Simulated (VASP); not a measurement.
# CaCuC with PBEsol: from relaxation to properties, part 3 of 5

Aim: relax CaCuC, then compute properties on the relaxed cell. The cell is invented: it takes the structure of a Materials Project entry for CaCuSi (space group 187 there), with some of its atoms replaced by other elements, volume scaled by an estimate. It may not be a known or stable phase.

VASP 6.6.1; PBEsol; plane waves and PAW (Cu, Ca_sv, C); invented cell.

Still holding for the runs below: This run has no spin polarisation. Its electron count is odd, so without a moment it is a metal by construction.

So far. Step 3 (Relaxing cell and atoms (PBEsol)): It ends with forces that vanish by symmetry and a pressure of -0.01 GPa. Step 4 (Single point with fields (PBEsol)): In this run the pressure is -0.08 GPa, small enough to go on.

**5. Band structure (PBEsol)**

Levels along the symmetry lines show where the bands peak and cross; KPOINTS_OPT computes them in the converged potential.

The input, INCAR:

```
SYSTEM = CaCuC
PREC = Accurate
ENCUT = 520
EDIFF = 1E-06
NELM = 100
ISMEAR = -1
SIGMA = 0.05
LREAL = .FALSE.
ALGO = Normal
GGA = PS
NBANDS = 25
LORBIT = 11
LWAVE = .FALSE.
LCHARG = .FALSE.
```

The input, POSCAR:

```
CaCuC
1.0
    3.4600546170     -0.0000000767      0.0000000000
   -1.7300269607      2.9964952586      0.0000000000
    0.0000000000      0.0000000000      4.0294331628
Cu Ca C
1 1 1
Direct
    0.6666666700      0.3333333300      0.5000000000
    0.0000000000      0.0000000000      0.0000000000
    0.3333333300      0.6666666700      0.5000000000
```

The input, KPOINTS:

```
Automatic mesh
0
Gamma
7 7 6
0 0 0
```

The input, KPOINTS_OPT:

```
Line mode
16
Line-mode
Reciprocal
  0.00000000   0.00000000   0.00000000 GAMMA
  0.50000000   0.00000000   0.00000000 M

  0.50000000   0.00000000   0.00000000 M
  0.33333333   0.33333333   0.00000000 K

  0.33333333   0.33333333   0.00000000 K
  0.00000000   0.00000000   0.00000000 GAMMA

  0.00000000   0.00000000   0.00000000 GAMMA
  0.00000000   0.00000000   0.50000000 A

  0.00000000   0.00000000   0.50000000 A
  0.50000000   0.00000000   0.50000000 L

  0.50000000   0.00000000   0.50000000 L
  0.33333333   0.33333333   0.50000000 H

  0.33333333   0.33333333   0.50000000 H
  0.00000000   0.00000000   0.50000000 A

  0.50000000   0.00000000   0.50000000 L
  0.50000000   0.00000000   0.00000000 M

  0.33333333   0.33333333   0.00000000 K
  0.33333333   0.33333333   0.50000000 H
```

Potentials, in the order of the species: Cu, Ca_sv and C (PBE family, release 64).

Run with:

```console
mpirun -np 1 vasp_std
```

The program printed:

```text
[... set-up lines as in an earlier step ...]
 entering main loop
       N       E                     dE             d eps       ncg     rms          rms(c)
DAV:   1     0.184372589012E+03    0.18437E+03   -0.11370E+04  1648   0.127E+03
DAV:   2    -0.685245559076E+01   -0.19123E+03   -0.17905E+03  1676   0.301E+02
DAV:   3    -0.194456961979E+02   -0.12593E+02   -0.11964E+02  1899   0.775E+01
DAV:   4    -0.200401031335E+02   -0.59441E+00   -0.59048E+00  2278   0.147E+01
DAV:   5    -0.200538478973E+02   -0.13745E-01   -0.13742E-01  2015   0.223E+00    0.207E+01
DAV:   6    -0.251973880168E+02   -0.51435E+01   -0.13762E+02  2086   0.192E+02    0.174E+01
DAV:   7    -0.158448027821E+02    0.93526E+01   -0.18084E+01  1888   0.755E+01    0.582E+00
DAV:   8    -0.151661907397E+02    0.67861E+00   -0.29835E+00  2201   0.336E+01    0.164E+00
DAV:   9    -0.152051815122E+02   -0.38991E-01   -0.52154E-01  2398   0.129E+01    0.152E+00
DAV:  10    -0.151610174505E+02    0.44164E-01   -0.12567E-01  2068   0.797E+00    0.131E-01
DAV:  11    -0.151619283252E+02   -0.91087E-03   -0.11890E-02  2144   0.647E-01    0.836E-02
DAV:  12    -0.151619913484E+02   -0.63023E-04   -0.56376E-04  2418   0.363E-01    0.759E-02
DAV:  13    -0.151619224031E+02    0.68945E-04   -0.36071E-04  2284   0.364E-01    0.111E-02
DAV:  14    -0.151619215890E+02    0.81413E-06   -0.15754E-05  2248   0.311E-02    0.812E-03
DAV:  15    -0.151619201538E+02    0.14352E-05   -0.44498E-06  1782   0.403E-02    0.105E-03
DAV:  16    -0.151619201668E+02   -0.12940E-07   -0.41046E-07   878   0.610E-03
   1 F= -.15161920E+02 E0= -.15156398E+02  d E =-.110449E-01
 Start KPOINTS_OPT (optional k-point list driver)
k-point batch [1-32\144]
       N       E                     dE             ncg
DAV:   1     0.179497904460E+04   -0.19294E+05     1664
DAV:   2    -0.410790768371E+04   -0.59029E+04     1698
DAV:   3    -0.449732424496E+04   -0.38942E+03     1931
DAV:   4    -0.451362921154E+04   -0.16305E+02     2237
DAV:   5    -0.451397231098E+04   -0.34310E+00     2030
DAV:   6    -0.451398692720E+04   -0.14616E-01     2232
DAV:   7    -0.451398707593E+04   -0.14873E-03     2096
DAV:   8    -0.451398707829E+04   -0.23581E-05     1495
DAV:   9    -0.451398707837E+04   -0.83422E-07     1127
[...]
k-point batch [129-144\144]
       N       E                     dE             ncg
DAV:   1     0.159300520176E+05   -0.15087E+05      824
DAV:   2     0.129658431553E+05   -0.29642E+04      883
DAV:   3     0.127699745426E+05   -0.19587E+03      908
DAV:   4     0.127623811041E+05   -0.75934E+01     1151
DAV:   5     0.127621927664E+05   -0.18834E+00     1000
DAV:   6     0.127621844460E+05   -0.83204E-02     1113
DAV:   7     0.127621843978E+05   -0.48151E-04     1000
DAV:   8     0.127621843970E+05   -0.83962E-06      686
```

Run time: 47 s. Hardware: 1 MPI rank of Intel Xeon 6975P-C (Granite Rapids), shared host; peak memory 0.21 GiB.

From OUTCAR (step 5):

```text
   k-points           NKPTS =     32   k-points in BZ     NKDIM =     32   number of bands    NBANDS=     25

   NELECT =      25.0000    total number of electrons

 E-fermi :   5.4778

 k-point     1 :       0.0000    0.0000    0.0000
  band No.  band energies     occupation
    ...
      7       0.6310      2.00000
      8       1.3161      2.00000
      9       2.0285      2.00000
     10       2.0285      2.00000
     11       4.0845      2.00000
     12       6.6481      0.00000
     13       6.7928      0.00000
     14       6.7928      0.00000
     15       8.8727      0.00000
     16      10.2678      0.00000
    ...

  Total       -0.0056901     -0.0056901     -0.0194102     -0.0000000      0.0000000      0.0000000
  in kB       -0.2182166     -0.2182166     -0.7443882     -0.0000000      0.0000000      0.0000000
  external PRESSURE =      -0.3936071 kB  Pullay stress =       0.0000000 kB

 POSITION                                       TOTAL-FORCE (eV/Angst)
 -----------------------------------------------------------------------------------
      1.73003      0.99883      2.01472         0.000000      0.000000      0.000000
      0.00000      0.00000      0.00000        -0.000000      0.000000      0.000000
      0.00000      1.99766      2.01472        -0.000000     -0.000000      0.000000
 -----------------------------------------------------------------------------------
    total drift:                               -0.000003      0.000002      0.000000

  FREE ENERGIE OF THE ION-ELECTRON SYSTEM (eV)
  ---------------------------------------------------
  free  energy   TOTEN  =       -15.1619201668 eV

  energy  without entropy=      -15.1508752725  energy(sigma->0) =      -15.15639772

[... 8 parts as in an earlier step ...]

[... 8 further parts left out ...]
```

Numbers from this step:

* SCF cycles: 16
* bands: 25
* pressure: -0.03936 GPa

The electronic bands at the labelled points (eV, zero at the Fermi level; # counts the bands kept):

```csv
point,#5,#6,#7,#8,#9,#10,#11,#12
Γ,-3.45,-1.39,1.17,1.31,1.31,3.39,4.79,4.79
M,-3.57,-3.18,-0.54,-0.46,1.70,4.18,4.93,5.14
K,-3.51,-3.51,-2.72,0.25,2.10,3.52,3.79,5.50
Γ,-3.45,-1.39,1.17,1.31,1.31,3.39,4.79,4.79
A,-3.50,-3.35,2.01,2.01,3.11,3.89,3.89,4.71
L,-3.37,-3.10,-1.13,-0.76,0.17,4.69,5.40,6.42
H,-3.33,-2.80,-2.80,-0.63,0.62,5.26,5.71,6.09
A,-3.50,-3.35,2.01,2.01,3.11,3.89,3.89,4.71
jump to L,-3.37,-3.10,-1.13,-0.76,0.17,4.69,5.40,6.42
M,-3.57,-3.18,-0.54,-0.46,1.70,4.18,4.93,5.14
jump to K,-3.51,-3.51,-2.72,0.25,2.10,3.52,3.79,5.50
H,-3.33,-2.80,-2.80,-0.63,0.62,5.26,5.71,6.09
```

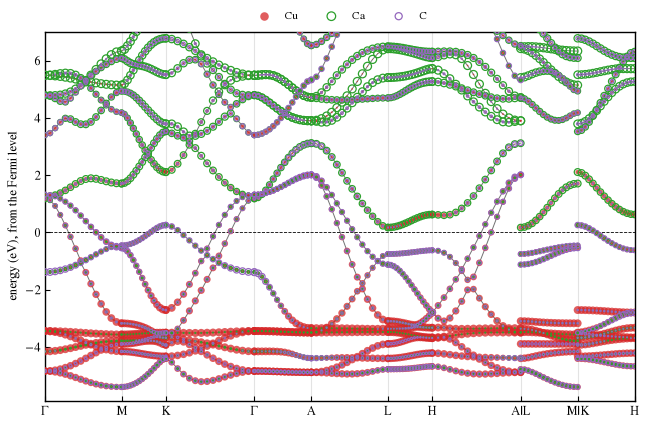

Electronic bands along the path; dots are coloured as in the legend, and their area grows with the weight.

There is no gap at this level.

Of the bands kept, 2 cross the Fermi level on this path.

**6. Total and projected DOS (PBEsol)**

Here the states are counted by energy and projected on the atoms. The mesh is finer than in the run before.

Changes to INCAR since step 5:

```diff
@@ -5,3 +5,3 @@
 NELM = 100
-ISMEAR = -1
+ISMEAR = -5
 SIGMA = 0.05
@@ -14 +14,2 @@
 LCHARG = .FALSE.
+NEDOS = 2001
```

POSCAR is that of step 5.

The input, KPOINTS:

```
Automatic mesh
0
Gamma
11 11 8
0 0 0
```

Run with:

```console
mpirun -np 1 vasp_std
```

The program printed:

```text
[... set-up lines as in an earlier step ...]
 entering main loop
       N       E                     dE             d eps       ncg     rms          rms(c)
DAV:   1     0.183244341515E+03    0.18324E+03   -0.11458E+04  4096   0.125E+03
DAV:   2    -0.713396509427E+01   -0.19038E+03   -0.17874E+03  4199   0.302E+02
DAV:   3    -0.194269556146E+02   -0.12293E+02   -0.11706E+02  4815   0.764E+01
DAV:   4    -0.200146969120E+02   -0.58774E+00   -0.58436E+00  5561   0.147E+01
DAV:   5    -0.200317552079E+02   -0.17058E-01   -0.17049E-01  5206   0.245E+00    0.207E+01
DAV:   6    -0.251893127791E+02   -0.51576E+01   -0.13941E+02  5257   0.192E+02    0.174E+01
DAV:   7    -0.158467184788E+02    0.93426E+01   -0.18059E+01  4715   0.754E+01    0.582E+00
DAV:   8    -0.151577915440E+02    0.68893E+00   -0.31180E+00  5452   0.343E+01    0.172E+00
DAV:   9    -0.152375808546E+02   -0.79789E-01   -0.74510E-01  5641   0.171E+01    0.213E+00
DAV:  10    -0.151495982704E+02    0.87983E-01   -0.24588E-01  4953   0.113E+01    0.123E-01
DAV:  11    -0.151514924722E+02   -0.18942E-02   -0.20562E-02  4620   0.796E-01    0.104E-01
DAV:  12    -0.151514567711E+02    0.35701E-04   -0.42712E-04  6550   0.252E-01    0.541E-02
DAV:  13    -0.151514630749E+02   -0.63037E-05   -0.72876E-05  5435   0.658E-02    0.110E-02
DAV:  14    -0.151514582049E+02    0.48700E-05   -0.97509E-06  5431   0.520E-02    0.601E-03
DAV:  15    -0.151514568761E+02    0.13289E-05   -0.29013E-06  3473   0.301E-02    0.209E-03
DAV:  16    -0.151514567984E+02    0.77697E-07   -0.15659E-07  2235   0.891E-03
   1 F= -.15151457E+02 E0= -.15151457E+02  d E =0.000000E+00
 -----------------------------------------------------------------------------
|                                                                             |
|           W    W    AA    RRRRR   N    N  II  N    N   GGGG   !!!           |
|           W    W   A  A   R    R  NN   N  II  NN   N  G    G  !!!           |
|           W    W  A    A  R    R  N N  N  II  N N  N  G       !!!           |
|           W WW W  AAAAAA  RRRRR   N  N N  II  N  N N  G  GGG   !            |
|           WW  WW  A    A  R   R   N   NN  II  N   NN  G    G                |
|           W    W  A    A  R    R  N    N  II  N    N   GGGG   !!!           |
|                                                                             |
|     Tetrahedron method does not include variations of the Fermi             |
|     occupations, so forces and stress will be inaccurate. We suggest        |
|     using a different smearing scheme ISMEAR = 1 or 2 for metals in         |
|     relaxations.                                                            |
|                                                                             |
 -----------------------------------------------------------------------------
```

Run time: 36 s. Hardware: 1 MPI rank; peak memory 0.22 GiB.

From OUTCAR (step 6):

```text
   k-points           NKPTS =     80   k-points in BZ     NKDIM =     80   number of bands    NBANDS=     25

   NELECT =      25.0000    total number of electrons

 E-fermi :   5.2635

 k-point     1 :       0.0000    0.0000    0.0000
  band No.  band energies     occupation
    ...
      7       0.6544      2.00000
      8       1.3164      2.00000
      9       2.0341      2.00000
     10       2.0341      2.00000
     11       4.0733      2.00000
     12       6.6399      0.00000
     13       6.8014      0.00000
     14       6.8014      0.00000
     15       8.8759      0.00000
     16      10.2649      0.00000
    ...

  Total        0.1540005      0.1540005     -0.1605391      0.0000000     -0.0000000      0.0000000
  in kB        5.9059850      5.9059851     -6.1567416      0.0000006     -0.0000000      0.0000000
  external PRESSURE =       1.8850762 kB  Pullay stress =       0.0000000 kB

 POSITION                                       TOTAL-FORCE (eV/Angst)
 -----------------------------------------------------------------------------------
      1.73003      0.99883      2.01472        -0.000000      0.000000      0.000000
      0.00000      0.00000      0.00000         0.000000     -0.000000      0.000000
      0.00000      1.99766      2.01472         0.000000     -0.000000      0.000000
 -----------------------------------------------------------------------------------
    total drift:                               -0.000003      0.000002      0.000000

  FREE ENERGIE OF THE ION-ELECTRON SYSTEM (eV)
  ---------------------------------------------------
  free  energy   TOTEN  =       -15.1514567984 eV

  energy  without entropy=      -15.1514567984  energy(sigma->0) =      -15.15145680

[... 6 parts as in an earlier step ...]

[... 10 further parts left out ...]
```

With tetrahedra the forces and stress of a metal are not exact derivatives of the energy.

This step gave:

```yaml
irreducible_k_points: 80
free_energy_toten: -15.15 eV
fermi_energy: 5.263 eV
pressure: 0.1885 GPa
dos_at_the_fermi_level: 1.191 states/eV/cell
```

The density of states has structure finer than the step of the table below, so its rows give means over 1 eV, whole bins alone (the curve runs from -12.0 to 5.10 eV). Peaks (eV: height): total -4.7: 5.88, -4.1: 12.3, -3.3: 31.8, 5.0: 4.79; Cu d -4.1: 8.40, -3.3: 29.1; Ca d 2.2: 0.512, 4.1: 1.26, 5.0: 2.20; C s -9.6: 1.66, 5.0: 0.338.

States under -12.0 eV and over 5.1 eV are left out. The density of states by energy, zero at the Fermi level; means over each step; values in states/eV/cell:

```csv
energy (eV),total,Cu d,Ca d,C s
-11,0.219,0.00660,4.1e-4,0.0762
-10,1.47,0.0850,0.00988,0.582
-9,0.323,0.0258,0.00281,0.137
-8,0,0,0,0
-7,0,0,0,0
-6,0,0,0,0
-5,2.03,0.879,0.0241,0.0126
-4,4.38,3.15,0.0414,0.00201
-3,4.94,4.14,0.0474,0.00899
-2,1.24,0.539,0.0348,0.0195
-1,1.86,0.480,0.0886,0.0173
0,1.46,0.354,0.0942,0.0102
1,1.09,0.147,0.185,0.00497
2,1.22,0.129,0.371,0.00420
3,0.310,0.0241,0.108,0.00118
4,1.59,0.0734,0.704,0.0397
```

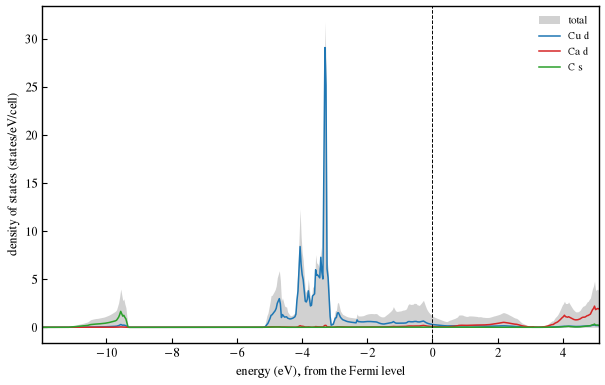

Density of states against energy.

The finer mesh and the other smearing move the Fermi level by -0.21 eV from the 7×7×6 run, one measure of the sampling error in the zero of the bands above.

**7. Volume scan with PBEsol, volume scale 0.94**

An equation of state needs energies on both sides of the minimum, all on one mesh and cutoff.

The input, INCAR:

```
SYSTEM = CaCuC
PREC = Accurate
ENCUT = 520
EDIFF = 1E-06
NELM = 100
ISMEAR = -1
SIGMA = 0.05
LREAL = .FALSE.
ALGO = Normal
GGA = PS
NBANDS = 18
LORBIT = 11
LWAVE = .FALSE.
LCHARG = .FALSE.
ISIF = 2
```

The input, POSCAR:

```
CaCuC
1.0
    3.3894214382     -0.0000000751      0.0000000000
   -1.6947103784      2.9353251302      0.0000000000
    0.0000000000      0.0000000000      3.9471767523
Cu Ca C
1 1 1
Direct
    0.6666666700      0.3333333300      0.5000000000
    0.0000000000      0.0000000000      0.0000000000
    0.3333333300      0.6666666700      0.5000000000
```

The input, KPOINTS:

```
Automatic mesh
0
Gamma
7 7 6
0 0 0
```

Run with:

```console
mpirun -np 1 vasp_std
```

The program printed:

```text
[... set-up lines as in an earlier step ...]
 entering main loop
       N       E                     dE             d eps       ncg     rms          rms(c)
DAV:   1     0.179882296427E+03    0.17988E+03   -0.12478E+04  1152   0.178E+03
DAV:   2    -0.764116635748E+01   -0.18752E+03   -0.18281E+03  1182   0.366E+02
DAV:   3    -0.195378056457E+02   -0.11897E+02   -0.11601E+02  1594   0.950E+01
DAV:   4    -0.201935781374E+02   -0.65577E+00   -0.65185E+00  1798   0.189E+01
DAV:   5    -0.202206728867E+02   -0.27095E-01   -0.27079E-01  1694   0.353E+00    0.209E+01
DAV:   6    -0.246428418450E+02   -0.44222E+01   -0.19083E+02  1494   0.271E+02    0.173E+01
DAV:   7    -0.156046610880E+02    0.90382E+01   -0.25466E+01  1288   0.108E+02    0.579E+00
DAV:   8    -0.150855287771E+02    0.51913E+00   -0.50644E+00  1718   0.448E+01    0.154E+00
DAV:   9    -0.151018196007E+02   -0.16291E-01   -0.56781E-01  1908   0.824E+00    0.353E-01
DAV:  10    -0.151042351869E+02   -0.24156E-02   -0.34934E-02  1770   0.205E+00    0.400E-01
DAV:  11    -0.151009205256E+02    0.33147E-02   -0.18947E-02  1396   0.369E+00    0.118E-01
DAV:  12    -0.151010152133E+02   -0.94688E-04   -0.26395E-03  1886   0.109E+00    0.626E-02
DAV:  13    -0.151009783448E+02    0.36869E-04   -0.87434E-04  1884   0.597E-01    0.325E-02
DAV:  14    -0.151009651923E+02    0.13152E-04   -0.69619E-05  1834   0.159E-01    0.939E-03
DAV:  15    -0.151009637418E+02    0.14506E-05   -0.82963E-06  1752   0.531E-02    0.179E-03
DAV:  16    -0.151009636419E+02    0.99857E-07   -0.85830E-07   818   0.982E-03
   1 F= -.15100964E+02 E0= -.15096223E+02  d E =-.948221E-02
```

It took 12 s on 1 MPI rank; peak memory 0.17 GiB.

OUTCAR, selected parts (step 7):

```text
   ENCUT  =  520.0 eV  38.22 Ry    6.18 a.u.   6.30  6.30  7.34*2*pi/ulx,y,z

   NELECT =      25.0000    total number of electrons

 E-fermi :   6.0174

 k-point     1 :       0.0000    0.0000    0.0000
  band No.  band energies     occupation
    ...
      7       0.8642      2.00000
      8       1.6316      2.00000
      9       2.3817      2.00000
     10       2.3817      2.00000
     11       4.5691      2.00000
     12       7.2666      0.00000
     13       7.3957      0.00000
     14       7.3957      0.00000
     15       9.7703      0.00000
     16      11.0096      0.00000
    ...

  Total        2.1773907      2.1773908      1.5517759      0.0000002      0.0000000      0.0000000
  in kB       88.8338738     88.8338752     63.3098436      0.0000083      0.0000000      0.0000000
  external PRESSURE =      80.3258642 kB  Pullay stress =       0.0000000 kB

 POSITION                                       TOTAL-FORCE (eV/Angst)
 -----------------------------------------------------------------------------------
      1.69471      0.97844      1.97359        -0.000000     -0.000000      0.000000
      0.00000      0.00000      0.00000         0.000000     -0.000000      0.000000
      0.00000      1.95688      1.97359         0.000000      0.000000      0.000000
 -----------------------------------------------------------------------------------
    total drift:                                0.000001      0.000000      0.000000

  FREE ENERGIE OF THE ION-ELECTRON SYSTEM (eV)
  ---------------------------------------------------
  free  energy   TOTEN  =       -15.1009636419 eV

  energy  without entropy=      -15.0914814274  energy(sigma->0) =      -15.09622253

[... 3 parts as in an earlier step ...]

[... 13 further parts left out ...]
```

The scan keeps the cell's shape and the fractional positions fixed.

Numbers from this step:

| Item | Value |
| --- | --- |
| bands | 18 |
| irreducible k-points | 32 |
| free energy (TOTEN) | -15.10 eV |
| energy at zero smearing | -15.10 eV |
| Fermi energy | 6.017 eV |
| pressure | 8.033 GPa |

The pressure here is 8.03 GPa.

(Part 3 of 5 ends here.)

[Lines on the potential files, build, host, timing and source positions are cut from VASP's logs without a mark.]

[Logs are printed without paths, hosts, clocks, repeated set-up lines and the standing remarks that a program may print on its own settings, such as how far it seeks lower states.]

[Hosts, paths, dates, database ids (printed as entryN), source tags and the programs' standing remarks are cut or masked in the printed files.]

[A measured line is paired with the nearest computed mode of its activity, which favours agreement.]

[In band tables of VASP the shares of atoms and orbitals are scaled to a sum of 1 inside the atoms' spheres.]
